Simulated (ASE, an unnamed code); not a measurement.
# Molecular dynamics of H5C5NCl2 (P2_1/m) (156 atoms), part 2 of 2

Wanted: a short trajectory of H5C5NCl2 (P2_1/m) (156 atoms) with its pair distributions.

unnamed code; Kohn-Sham DFT, PBE+D4, PAW (set soft_2), plane waves.

The cell: 60 H, 60 C, 12 N and 24 Cl. Only the Γ point is sampled, in a cell whose shortest periodic width is 9 Å.

So far. Step 3 (Dynamics started at 300 K): Over the second half of 105 fs the temperature averages 237 K, rising from about 220 to 252 K (means over the first and last quarter of that half). From first frame to last H has the largest mean square displacement, 0.10 Å² at the end; the farthest move is 0.77 Å. The mean temperature of 237 K lies well off the 300 K of the input, so the thermostat hasn't yet brought the run to equilibrium. The run spans 0.10 ps, too short for its means to be equilibrium values.

## (4) Distances and neighbours late in the run

The g(r) is a mean over the second half; what follows it is taken at the last frame.

Bonds before and after, by the cutoffs listed below:

| pair | bonds before | bonds after | mean before (Å) | mean after (Å) | spread before (Å) | spread after (Å) |
| --- | --- | --- | --- | --- | --- | --- |
| C-C | 48 | 48 | 1.376 | 1.397 | 0.015 | 0.024 |
| C-H | 48 | 48 | 1.089 | 1.091 | 0.015 | 0.024 |
| C-Cl | 12 | 12 | 1.733 | 1.731 | 0.010 | 0.024 |
| C-N | 24 | 24 | 1.340 | 1.342 | 0.014 | 0.027 |
| H-N | 12 | 12 | 1.011 | 1.081 | 0.015 | 0.045 |

Density 1.59 g/cm³, 12.09 Å³ an atom.

Mean of 15 frames. Pair distribution functions g(r), in bins of 0.2 Å:

| r (Å) | total | C-C | C-H | C-Cl | C-N | H-H | H-Cl |
| --- | --- | --- | --- | --- | --- | --- | --- |
| 0.90 | 0.02 | 0.00 | 0.00 | 0.00 | 0.00 | 0.00 | 0.00 |
| 1.10 | 3.09 | 0.00 | 8.40 | 0.00 | 0.00 | 0.00 | 0.00 |
| 1.30 | 1.81 | 6.70 | 0.00 | 0.00 | 13.63 | 0.00 | 0.00 |
| 1.50 | 0.55 | 3.62 | 0.00 | 0.00 | 0.17 | 0.00 | 0.01 |
| 1.70 | 0.26 | 0.00 | 0.00 | 2.05 | 0.00 | 0.00 | 0.16 |
| 1.90 | 0.14 | 0.00 | 0.03 | 0.04 | 0.00 | 0.00 | 0.96 |
| 2.10 | 1.42 | 0.00 | 3.48 | 0.00 | 0.00 | 0.04 | 0.48 |
| 2.30 | 1.10 | 2.19 | 0.83 | 0.00 | 3.78 | 1.45 | 0.76 |
| 2.50 | 0.65 | 1.31 | 0.00 | 0.01 | 0.69 | 1.94 | 1.04 |
| 2.70 | 0.70 | 1.07 | 0.02 | 1.68 | 1.69 | 0.74 | 1.12 |
| 2.90 | 0.53 | 0.24 | 0.24 | 0.03 | 0.05 | 0.70 | 2.27 |
| 3.10 | 0.66 | 0.02 | 0.73 | 0.00 | 0.25 | 0.85 | 1.92 |
| 3.30 | 1.16 | 0.08 | 1.96 | 0.61 | 0.83 | 0.58 | 1.06 |
| 3.50 | 1.25 | 0.61 | 1.41 | 2.62 | 0.79 | 0.67 | 1.42 |
| 3.70 | 1.18 | 1.00 | 0.89 | 2.92 | 0.80 | 0.97 | 1.18 |
| 3.90 | 1.28 | 0.76 | 1.45 | 2.94 | 0.70 | 0.99 | 1.10 |
| 4.10 | 1.04 | 0.68 | 0.78 | 1.47 | 1.16 | 1.26 | 1.46 |
| 4.30 | 1.03 | 0.75 | 0.81 | 0.92 | 0.93 | 1.92 | 1.12 |
| 4.50 | 1.00 | 1.10 | 0.75 | 1.05 | 0.44 | 1.52 | 0.54 |
| 4.70 | 1.08 | 1.22 | 1.09 | 0.93 | 0.39 | 1.19 | 0.37 |
| 4.90 | 1.10 | 0.86 | 1.33 | 0.55 | 0.61 | 1.19 | 0.72 |
| 5.10 | 0.84 | 0.77 | 1.06 | 0.71 | 0.67 | 0.46 | 0.48 |
| 5.30 | 0.59 | 0.90 | 0.53 | 0.66 | 0.29 | 0.30 | 0.73 |
| 5.50 | 0.66 | 0.84 | 0.51 | 0.88 | 0.63 | 0.51 | 1.06 |
| 5.70 | 1.05 | 1.18 | 1.08 | 1.63 | 1.20 | 1.21 | 0.58 |
| 5.90 | 1.17 | 1.51 | 1.29 | 0.98 | 1.06 | 1.54 | 0.75 |
| 6.10 | 1.06 | 1.15 | 1.21 | 0.75 | 1.02 | 1.30 | 0.99 |
| 6.30 | 0.91 | 0.76 | 1.10 | 0.44 | 1.09 | 0.81 | 1.09 |

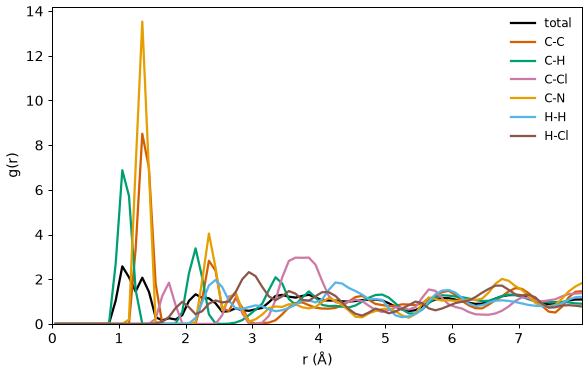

Pair distribution functions, lightly smoothed.

Bonds by pair of elements; cutoffs follow the first minimum of g(r), held within bounds set by covalent radii, and pairs that aren't listed don't count as bonded:

| pair A-B | cutoff (Å) | bonds | mean length (Å) | spread (Å) | shortest (Å) | B about A | A about B |
| --- | --- | --- | --- | --- | --- | --- | --- |
| C-C | 1.82 | 48 | 1.40 | 0.024 | 1.35 | 1.6 | 1.6 |
| C-H | 1.34 | 48 | 1.09 | 0.024 | 1.04 | 0.8 | 0.8 |
| C-Cl | 2.12 | 12 | 1.73 | 0.024 | 1.68 | 0.2 | 0.5 |
| C-N | 1.77 | 24 | 1.34 | 0.027 | 1.29 | 0.4 | 2 |
| H-N | 1.27 | 12 | 1.08 | 0.045 | 1.03 | 0.2 | 1 |

How many atoms have how many bonded neighbours:

| element | mean | 0 | 1 | 3 |
| --- | --- | --- | --- | --- |
| C | 3 | 0 | 0 | 60 |
| Cl | 0.5 | 12 | 12 | 0 |
| H | 1 | 0 | 60 | 0 |
| N | 3 | 0 | 0 | 12 |

Bond angles, per cent of each kind in bins of 5°:

| angle (°) | C-C-H | C-C-C | H-C-N | C-C-N | C-N-H |
| --- | --- | --- | --- | --- | --- |
| 110–115 | 6.9 | 5.6 | 29.2 | 0.0 | 12.5 |
| 115–120 | 29.2 | 61.1 | 54.2 | 54.2 | 58.3 |
| 120–125 | 43.1 | 30.6 | 16.7 | 45.8 | 29.2 |
| 125–130 | 18.1 | 2.8 | 0.0 | 0.0 | 0.0 |
| 130–135 | 2.8 | 0.0 | 0.0 | 0.0 | 0.0 |

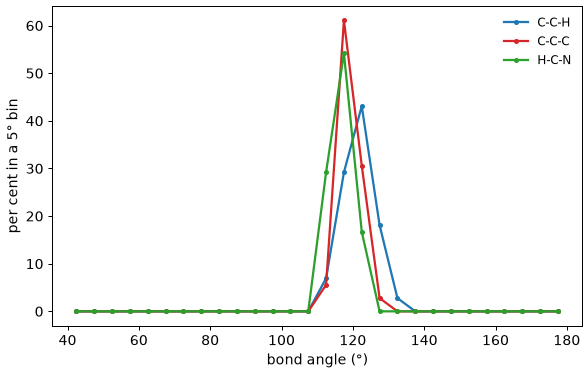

Distributions of the most common bond angles.

Bond angles (no mean is given where the spread exceeds 20°):

| angle | count | mean (°) | spread (°) |
| --- | --- | --- | --- |
| C-C-H | 72 | 122 | 4.5 |
| C-C-C | 36 | 119 | 2.5 |
| H-C-N | 24 | 116 | 3.1 |
| C-C-N | 24 | 120 | 1.9 |
| C-N-H | 24 | 118 | 2.3 |

Bond length by coordination (bonds to H left out):

| element | coordination | atoms | mean bond length (Å) |
| --- | --- | --- | --- |
| Cl | 1 | 12 | 1.73 |

Rings of the network by King's shortest-path rule, up to 12 atoms, one path for each pair of neighbours; H, halogens, alkali and alkaline-earth atoms are left out, and the last column divides by all other atoms, bonded or not:

| ring size (atoms) | rings | per network atom |
| --- | --- | --- |
| 6 | 12 | 0.167 |

For some of the pairs, g(r) has its first main peak near 1.39 Å (C-C), 1.09 Å (C-H), 1.74 Å (C-Cl), 1.34 Å (C-N) and 2.52 Å (H-H). Counting bonds as in the table, all C atoms have 3, 50 % of Cl atoms have 0 and as many 1, all H atoms have 1 and all N atoms have 3 bonded neighbours. The C-C-H angle averages 122° with a spread of 4°. All rings counted have 6 atoms.

## (5) Results

```yaml
mean_temperature_second_half: 237 K
temperature_swing_second_half: 15.44 K
wall_time_of_the_2_dft_runs: 43 min
```

What this shows: Over the second half of 105 fs the temperature averages 237 K, rising from about 220 to 252 K (means over the first and last quarter of that half). The mean temperature of 237 K lies well off the 300 K of the input, so the thermostat hasn't yet brought the run to equilibrium. The run spans 0.10 ps, too short for its means to be equilibrium values. Counting bonds as in the table, all C atoms have 3, 50 % of Cl atoms have 0 and as many 1, all H atoms have 1 and all N atoms have 3 bonded neighbours.

What to keep in mind: The geometry starts from published positions, was displaced at random and isn't relaxed at this level: its force components are 0.69 eV/Å r.m.s.

What the underlying runs cost (unnamed code, PBE+D4, H5C5NCl2, 156 atoms, k-mesh 1×1×1, cutoff 420 eV), all on 4 threads of Arm Neoverse V2, shared host:

| run | wall time |
| --- | --- |
| SCF | 18 s |
| dynamics (stopped at its time limit) | 43 min |

[Logs are printed without paths, hosts, clocks, repeated set-up lines and the standing remarks that a program may print on its own settings, such as how far it seeks lower states.]

[Hosts, paths, dates, database ids (printed as entryN), source tags and the programs' standing remarks are cut or masked in the printed files.]
